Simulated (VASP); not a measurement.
# NiPS3: what each functional gives, and what it costs, part 2 of 4

How does the gap of NiPS3 depend on the functional? The start is a computed cell from the Materials Project.

VASP 6.6.1, plane waves and PAW; the level of theory is named at each step.

Still holding for the runs below: The k-mesh is coarse for a metal.

So far. Step 2 (Bands with LDA): There is no gap at this level.

### 3. Bands with PBEsol

This step: PBEsol, spin-polarised from a ferromagnetic start; plane waves and PAW (Ni, P, S) (VASP 6.6.1).

PBEsol restores the gradient expansion of exchange and is tuned for the cells of solids.

File INCAR:

```
SYSTEM = NiPS3
PREC = Accurate
ENCUT = 400
EDIFF = 1E-06
NELM = 100
ISMEAR = 0
SIGMA = 0.02
LREAL = .FALSE.
ALGO = Normal
GGA = PS
NBANDS = 64
ISPIN = 2
MAGMOM = 1 1 0 0 0 0 0 0 0 0
LASPH = .TRUE.
LMAXMIX = 4
LORBIT = 11
LWAVE = .FALSE.
LCHARG = .FALSE.
KPAR = 2
NCORE = 4
```

File POSCAR:

```
NiPS3
1.0
    2.9097750000     -5.0420210000      0.0000000000
    2.9097750000      5.0420210000      0.0000000000
   -1.9263320000      0.0000000000      6.6214300000
Ni P S
2 2 6
Direct
    0.3331320000      0.6668680000      0.0000000000
    0.6668680000      0.3331320000      0.0000000000
    0.0552140000      0.0552140000      0.1648810000
    0.9447860000      0.9447860000      0.8351190000
    0.0762910000      0.4220480000      0.2292310000
    0.5779520000      0.9237090000      0.7707690000
    0.2695210000      0.2695210000      0.7706540000
    0.7304790000      0.7304790000      0.2293460000
    0.4220480000      0.0762910000      0.2292310000
    0.9237090000      0.5779520000      0.7707690000
```

File KPOINTS:

```
Automatic mesh
0
Gamma
3 3 2
0 0 0
```

File KPOINTS_OPT:

```
Line mode
12
Line-mode
Reciprocal
  0.00000000   0.00000000   0.00000000 GAMMA
 -0.33326251  -0.33326251   0.05512153 Y

 -0.33326251  -0.33326251   0.05512153 Y
 -0.37602631  -0.37602631   0.41792682 F

 -0.37602631  -0.37602631   0.41792682 F
 -0.29049872  -0.29049872   0.69231623 H

 -0.29049872  -0.29049872   0.69231623 H
  0.00000000   0.00000000   0.50000000 Z

  0.00000000   0.00000000   0.50000000 Z
 -0.50000000   0.50000000   0.50000000 I

 -0.50000000   0.50000000   0.50000000 I
 -0.62397369   0.37602631   0.58207318 F1

 -0.70950128   0.29049872   0.30768377 H1
 -0.66673749   0.33326251  -0.05512153 Y1

 -0.66673749   0.33326251  -0.05512153 Y1
 -0.50000000   0.50000000   0.00000000 X

 -0.50000000   0.50000000   0.00000000 X
  0.00000000   0.00000000   0.00000000 GAMMA

  0.00000000   0.00000000   0.00000000 GAMMA
 -0.50000000   0.00000000   0.00000000 N

 -0.50000000   0.00000000   0.50000000 M
  0.00000000   0.00000000   0.00000000 GAMMA
```

The projector-augmented-wave data sets are Ni, P and S (PBE family, release 64).

The run is started by

```
$ mpirun -np 8 vasp_std
```

What it wrote:

```text
[banner, memory and clock lines left out]
running    8 mpi-ranks, on    1 nodes
 distrk:  each k-point on    4 cores,    2 groups
 distr:  one band on    4 cores,    1 groups

 POSCAR found type information on POSCAR NiP S
 POSCAR found :  3 types and      10 ions
 [... a notice as in an earlier step ...]

 LDA part: xc-table for (Slater+PW92), standard interpolation
 POSCAR, INCAR and KPOINTS ok, starting setup
 FFT: planning ... GRIDC
 FFT: planning ... GRID_SOFT
 FFT: planning ... GRID
 WAVECAR not read
 entering main loop
       N       E                     dE             d eps       ncg     rms          rms(c)
DAV:   1     0.418852723919E+03    0.41885E+03   -0.21827E+04  2048   0.798E+02
DAV:   2    -0.269455176673E+01   -0.42155E+03   -0.38052E+03  2160   0.215E+02
DAV:   3    -0.540727795079E+02   -0.51378E+02   -0.48957E+02  2504   0.828E+01
DAV:   4    -0.558326132816E+02   -0.17598E+01   -0.17440E+01  2512   0.165E+01
DAV:   5    -0.558831108464E+02   -0.50498E-01   -0.50453E-01  2704   0.281E+00    0.302E+01
DAV:   6    -0.642398302498E+02   -0.83567E+01   -0.42279E+01  2808   0.731E+01    0.401E+01
DAV:   7    -0.525652011230E+02    0.11675E+02   -0.16792E+01  2680   0.652E+01    0.126E+01
DAV:   8    -0.530553710686E+02   -0.49017E+00   -0.42619E+00  3040   0.246E+01    0.957E+00
DAV:   9    -0.524971942309E+02    0.55818E+00   -0.12004E+00  2928   0.128E+01    0.266E+00
DAV:  10    -0.525354049685E+02   -0.38211E-01   -0.12195E-01  2952   0.162E+00    0.289E+00
DAV:  11    -0.525023890996E+02    0.33016E-01   -0.11684E-02  2864   0.984E-01    0.195E+00
DAV:  12    -0.524742543259E+02    0.28135E-01   -0.12188E-02  2864   0.988E-01    0.206E+00
DAV:  13    -0.524547604570E+02    0.19494E-01   -0.20753E-02  2992   0.120E+00    0.109E+00
DAV:  14    -0.524518321789E+02    0.29283E-02   -0.11384E-02  3072   0.998E-01    0.133E+00
DAV:  15    -0.524297405916E+02    0.22092E-01   -0.17624E-02  2872   0.162E+00    0.102E+00
DAV:  16    -0.524384927672E+02   -0.87522E-02   -0.66850E-03  2240   0.348E-01    0.103E+00
DAV:  17    -0.524383787851E+02    0.11398E-03   -0.94934E-05  2504   0.485E-02    0.103E+00
DAV:  18    -0.524394266589E+02   -0.10479E-02   -0.14828E-04  2824   0.752E-02    0.103E+00
DAV:  19    -0.524464243235E+02   -0.69977E-02   -0.31365E-03  2912   0.367E-01    0.140E+00
DAV:  20    -0.524570282455E+02   -0.10604E-01   -0.21830E-02  2976   0.799E-01    0.220E+00
DAV:  21    -0.524549693157E+02    0.20589E-02   -0.18875E-02  3120   0.739E-01    0.272E+00
DAV:  22    -0.524459729870E+02    0.89963E-02   -0.17753E-02  3160   0.674E-01    0.308E+00
DAV:  23    -0.524490262683E+02   -0.30533E-02   -0.26310E-03  2896   0.400E-01    0.293E+00
DAV:  24    -0.524527493077E+02   -0.37230E-02   -0.23052E-03  2880   0.323E-01    0.241E+00
DAV:  25    -0.524536177634E+02   -0.86846E-03   -0.14936E-03  2736   0.171E-01    0.209E+00
DAV:  26    -0.524543291959E+02   -0.71143E-03   -0.13353E-03  2752   0.207E-01    0.168E+00
DAV:  27    -0.524530986225E+02    0.12306E-02   -0.54500E-04  3064   0.156E-01    0.152E+00
DAV:  28    -0.524528911445E+02    0.20748E-03   -0.70003E-05  2592   0.339E-02    0.151E+00
DAV:  29    -0.524529162673E+02   -0.25123E-04   -0.10644E-06  1816   0.646E-03    0.151E+00
DAV:  30    -0.524512444009E+02    0.16719E-02   -0.16966E-04  2576   0.155E-01    0.141E+00
[...]
DAV:  35    -0.524530697485E+02   -0.31388E-04   -0.12615E-03  2656   0.316E-01    0.489E-01
DAV:  36    -0.524534885312E+02   -0.41878E-03   -0.42549E-04  2952   0.117E-01    0.472E-01
DAV:  37    -0.524530999907E+02    0.38854E-03   -0.80312E-05  2656   0.707E-02    0.391E-01
DAV:  38    -0.524529314500E+02    0.16854E-03   -0.12381E-04  3096   0.859E-02    0.248E-01
DAV:  39    -0.524528814582E+02    0.49992E-04   -0.13927E-04  3032   0.824E-02    0.131E-01
DAV:  40    -0.524529116168E+02   -0.30159E-04   -0.36350E-05  2928   0.376E-02    0.858E-02
DAV:  41    -0.524529288133E+02   -0.17197E-04   -0.75289E-05  2672   0.587E-02    0.593E-02
DAV:  42    -0.524529298486E+02   -0.10353E-05   -0.26399E-05  2520   0.327E-02    0.312E-02
DAV:  43    -0.524529250607E+02    0.47879E-05   -0.10239E-05  2408   0.249E-02    0.215E-02
DAV:  44    -0.524529328501E+02   -0.77895E-05   -0.44194E-06  2480   0.169E-02    0.482E-02
DAV:  45    -0.524529247751E+02    0.80750E-05   -0.33796E-06  2016   0.209E-02    0.226E-02
DAV:  46    -0.524529252901E+02   -0.51499E-06   -0.93736E-07  1224   0.668E-03
   1 F= -.52452925E+02 E0= -.52451422E+02  d E =-.300754E-02  mag=     1.0307
 Start KPOINTS_OPT (optional k-point list driver)
k-point batch [1-8\132]
       N       E                     dE             ncg
DAV:   1     0.338097477110E+04   -0.13818E+03     2048
DAV:   2     0.691098025389E+02   -0.33119E+04     2160
DAV:   3    -0.328016998154E+03   -0.39713E+03     2512
DAV:   4    -0.341225570521E+03   -0.13209E+02     2496
DAV:   5    -0.341536021260E+03   -0.31045E+00     2680
DAV:   6    -0.341547502069E+03   -0.11481E-01     2512
DAV:   7    -0.341548183987E+03   -0.68192E-03     3080
DAV:   8    -0.341548192772E+03   -0.87855E-05     2384
DAV:   9    -0.341548193327E+03   -0.55429E-06     1832
[...]
k-point batch [129-132\132]
       N       E                     dE             ncg
DAV:   1     0.461296172156E+04    0.11464E+04     1024
DAV:   2     0.297337802496E+04   -0.16396E+04     1080
DAV:   3     0.277544998843E+04   -0.19793E+03     1232
DAV:   4     0.276898674427E+04   -0.64632E+01     1256
DAV:   5     0.276883155840E+04   -0.15519E+00     1344
DAV:   6     0.276882574622E+04   -0.58122E-02     1280
DAV:   7     0.276882543116E+04   -0.31507E-03     1520
DAV:   8     0.276882542757E+04   -0.35868E-05     1200
DAV:   9     0.276882542732E+04   -0.24877E-06      904
```

Elapsed: 1.7 min, on 8 MPI ranks of Intel Xeon 6975P-C (Granite Rapids), shared host; peak memory 2 GiB; 14 min of CPU time.

Parts of OUTCAR (step 3):

```text
The static configuration has the point symmetry C_2h.

 Found      8 irreducible k-points:

   NELECT =      66.0000    total number of electrons

 E-fermi :   4.8879

 spin component 1
 k-point     1 :       0.0000    0.0000    0.0000
  band No.  band energies     occupation
    ...
     29       3.4960      1.00000
     30       3.7375      1.00000
     31       3.7553      1.00000
     32       4.4561      1.00000
     33       4.5885      1.00000
     34       5.0898      0.00000
     35       5.1422      0.00000
     36       6.8418      0.00000
     37       7.2907      0.00000
     38       7.8900      0.00000
    ...

 k-point     2 :       0.3333    0.0000   -0.0000
  band No.  band energies     occupation
    ...
     30       3.6708      1.00000
     31       3.7261      1.00000
     32       4.4149      1.00000
     33       4.4815      1.00000
     34       4.8834      0.62451
     35       5.0033      0.00000
     36       7.3342      0.00000
     37       7.3783      0.00000
     38       7.9169      0.00000
     39       8.1346      0.00000
    ...

 k-point     3 :       0.3333    0.3333   -0.0000
  band No.  band energies     occupation
    ...
     30       3.6276      1.00000
     31       3.8097      1.00000
     32       4.4335      1.00000
     33       4.6919      1.00000
     34       4.8263      0.99999
     35       5.3468      0.00000
     36       6.4240      0.00000
     37       7.0410      0.00000
     38       7.6218      0.00000
     39       7.7853      0.00000
    ...

 k-point     4 :      -0.3333    0.3333    0.0000
  band No.  band energies     occupation
    ...
     29       3.5745      1.00000
     30       3.6849      1.00000
     31       3.6874      1.00000
     32       4.3636      1.00000
     33       4.5173      1.00000
     34       5.0370      0.00000
     35       5.1306      0.00000
     36       7.2710      0.00000
     37       7.3981      0.00000
     38       7.8476      0.00000
    ...

  Total       -5.8727799     -5.6942628     -4.5934139      0.0000000      0.0000000     -0.0428570
  in kB      -48.4293297    -46.9572055    -37.8791579      0.0000000      0.0000000     -0.3534161
  external PRESSURE =     -44.4218977 kB  Pullay stress =       0.0000000 kB

 POSITION                                       TOTAL-FORCE (eV/Angst)
 -----------------------------------------------------------------------------------
      2.90977      1.68270      0.00000        -0.000000     -0.025924     -0.000000
      2.90977     -1.68270      0.00000        -0.000000      0.025924     -0.000000
      0.00371      0.00000      1.09175        -0.013298      0.000000      0.366343
      3.88951      0.00000      5.52968         0.013298      0.000000     -0.366343
      1.00848      1.74331      1.51784        -0.006386     -0.022102     -0.546569
      2.88474      1.74331      5.10359         0.006386     -0.022102      0.546569
      0.08396      0.00000      5.10283        -0.044445      0.000000      0.521920
      3.80926      0.00000      1.51860         0.044445      0.000000     -0.521920
      1.00848     -1.74331      1.51784        -0.006386      0.022102     -0.546569
      2.88474     -1.74331      5.10359         0.006386      0.022102      0.546569
 -----------------------------------------------------------------------------------
    total drift:                                0.000000     -0.000000     -0.000000

  FREE ENERGIE OF THE ION-ELECTRON SYSTEM (eV)
  ---------------------------------------------------
  free  energy   TOTEN  =       -52.4529252901 eV

  energy  without entropy=      -52.4499177497  energy(sigma->0) =      -52.45142152

 total charge
# of ion       s       p       d       tot
------------------------------------------
    1        0.359   0.402   8.330   9.091
    2        0.359   0.402   8.330   9.091
    3        0.993   1.428   0.000   2.421
    4        0.993   1.428   0.000   2.421
    5        1.363   2.280   0.000   3.643
    6        1.363   2.280   0.000   3.643
    7        1.362   2.282   0.000   3.644
    8        1.362   2.282   0.000   3.644
    9        1.363   2.280   0.000   3.643
   10        1.363   2.280   0.000   3.643
--------------------------------------------------
tot         10.882  17.342  16.660  44.884

 magnetization (x)
# of ion       s       p       d       tot
------------------------------------------
    1        0.000   0.001   0.383   0.383
    2        0.000   0.001   0.383   0.383
    3       -0.001  -0.003   0.000  -0.004
    4       -0.001  -0.003   0.000  -0.004
    5        0.003   0.025   0.000   0.027
    6        0.003   0.025   0.000   0.027
    7        0.002   0.019   0.000   0.021
    8        0.002   0.019   0.000   0.021
    9        0.003   0.025   0.000   0.027
   10        0.003   0.025   0.000   0.027
--------------------------------------------------
tot          0.013   0.132   0.765   0.910

[... 8 parts as in an earlier step ...]

[... 9 further parts left out ...]
```

The magnetic state follows from one typed start and may not be the lowest. Experiment finds antiferromagnetic order in this phase (below 156 K, arxiv:2004.05403), so this ferromagnetic run describes another state. The PAW data sets were made with PBE, which is usual practice but a small mismatch for other functionals. At this level the cell is under a tension of 4.4 GPa, so at these settings it is away from equilibrium.

Numbers from this step:

| Item | Value |
| --- | --- |
| SCF cycles | 46 |
| free energy (TOTEN) | -52.4529 eV |
| energy at zero smearing | -52.4514 eV |
| Fermi energy | 4.888 eV |
| pressure | -4.442 GPa |
| moment of the cell, from the last line of the log | 1.031 μB |

Spin up. The electronic bands at the labelled points (eV, zero at the Fermi level; # counts the bands kept):

```tsv
point	#23	#24	#25	#26	#27	#28	#29	#30
Γ	-1.15	-1.13	-0.43	-0.30	0.20	0.25	1.95	2.40
Y	-1.25	-1.08	-0.52	-0.23	-0.06	0.45	1.53	2.14
F	-1.28	-1.10	-0.66	-0.27	-0.11	0.42	1.72	2.15
H	-1.28	-1.10	-0.60	-0.04	0.13	0.43	1.71	2.16
Z	-1.16	-1.15	-0.40	-0.33	0.25	0.25	2.11	2.46
I	-1.18	-1.11	-0.66	-0.45	0.11	0.19	2.13	2.41
F1	-1.28	-1.10	-0.66	-0.27	-0.11	0.42	1.72	2.15
jump to H1	-1.28	-1.10	-0.60	-0.04	0.13	0.43	1.71	2.16
Y1	-1.25	-1.08	-0.52	-0.23	-0.06	0.45	1.53	2.14
X	-1.20	-1.18	-0.64	-0.34	0.28	0.35	2.13	2.30
Γ	-1.15	-1.13	-0.43	-0.30	0.20	0.25	1.95	2.40
N	-1.19	-1.18	-0.58	-0.42	0.09	0.25	2.13	2.41
jump to M	-1.19	-1.15	-0.65	-0.44	0.24	0.34	2.12	2.29
Γ	-1.15	-1.13	-0.43	-0.30	0.20	0.25	1.95	2.40
```

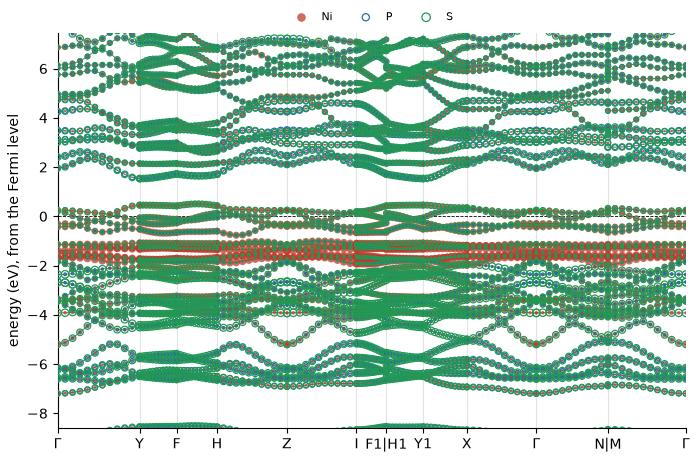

Electronic bands along the path; dots are coloured as in the legend, and their area grows with the weight.

Spin down. Electronic bands along the path, in eV, zero at the Fermi level; # counts the bands kept:

```tsv
point	#22	#23	#24	#25	#26	#27	#28	#29
Γ	-1.15	-0.98	-0.96	0.02	0.11	0.54	0.55	1.98
Y	-1.07	-1.01	-0.89	-0.16	0.17	0.32	0.76	1.56
F	-1.04	-1.03	-0.89	-0.28	0.12	0.29	0.73	1.76
H	-1.09	-1.01	-0.90	-0.21	0.30	0.48	0.75	1.75
Z	-1.04	-0.99	-0.97	0.01	0.13	0.55	0.58	2.13
I	-1.07	-0.97	-0.88	-0.25	-0.07	0.49	0.52	2.16
F1	-1.04	-1.03	-0.89	-0.28	0.12	0.29	0.73	1.76
jump to H1	-1.09	-1.01	-0.90	-0.21	0.30	0.48	0.75	1.75
Y1	-1.07	-1.01	-0.89	-0.16	0.17	0.32	0.76	1.56
X	-1.09	-0.97	-0.96	-0.24	0.01	0.66	0.67	2.18
Γ	-1.15	-0.98	-0.96	0.02	0.11	0.54	0.55	1.98
N	-1.06	-0.96	-0.95	-0.22	-0.02	0.44	0.60	2.17
jump to M	-1.06	-0.98	-0.92	-0.22	-0.09	0.59	0.68	2.17
Γ	-1.15	-0.98	-0.96	0.02	0.11	0.54	0.55	1.98
```

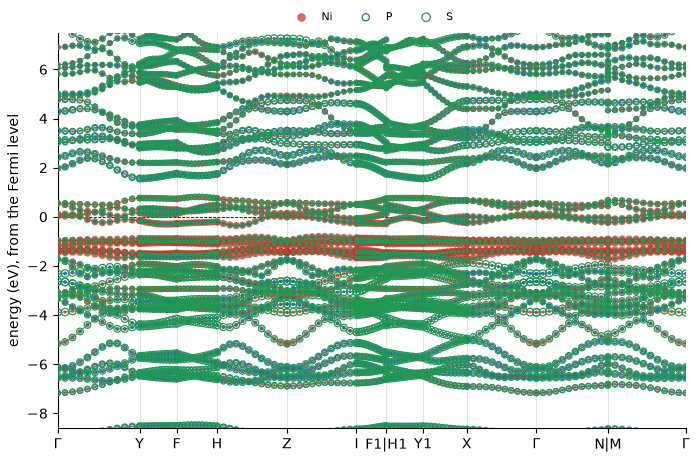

Electronic bands along the path; dots are coloured as in the legend, and their area grows with the weight.

Spin moment in the PAW sphere by atom:

```tsv
atom	spin moment in the PAW sphere (μB)
Ni1	0.383
Ni2	0.383
P3	-0.004
P4	-0.004
S5	0.027
S6	0.027
S7	0.021
S8	0.021
S9	0.027
S10	0.027
```

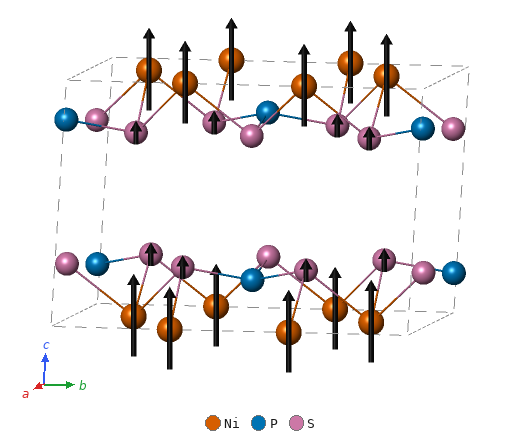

Spin moment in the PAW sphere as arrows, the longest 0.383 μB. Up and down stand for the sign. Arrows give size and sign along the axis of quantisation, drawn up and down the page. Each arrow also spans its atom, so small moments look longer than they are. Some periodic images of atoms are drawn too.

Force by atom:

```tsv
atom	x (eV/Å)	y (eV/Å)	z (eV/Å)	size
Ni1	0.000	-0.026	0.000	0.026
Ni2	0.000	0.026	0.000	0.026
P3	-0.013	0.000	0.366	0.367
P4	0.013	0.000	-0.366	0.367
S5	-0.006	-0.022	-0.547	0.547
S6	0.006	-0.022	0.547	0.547
S7	-0.044	0.000	0.522	0.524
S8	0.044	0.000	-0.522	0.524
S9	-0.006	0.022	-0.547	0.547
S10	0.006	0.022	0.547	0.547
```

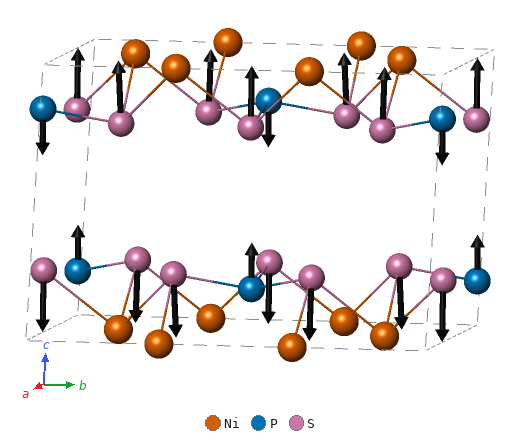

Force as arrows, the longest 0.547 eV/Å. Some periodic images of atoms are drawn too.

There is no gap at this level.

(Part 2 of 4 ends here.)

[Lines on the potential files, build, host, timing and source positions are cut from VASP's logs without a mark.]

[Logs are printed without paths, hosts, clocks, repeated set-up lines and the standing remarks that a program may print on its own settings, such as how far it seeks lower states.]

[Hosts, paths, dates, database ids (printed as entryN), source tags and the programs' standing remarks are cut or masked in the printed files.]

[A measured line is paired with the nearest computed mode of its activity, which favours agreement.]

[In band tables of VASP the shares of atoms and orbitals are scaled to a sum of 1 inside the atoms' spheres.]
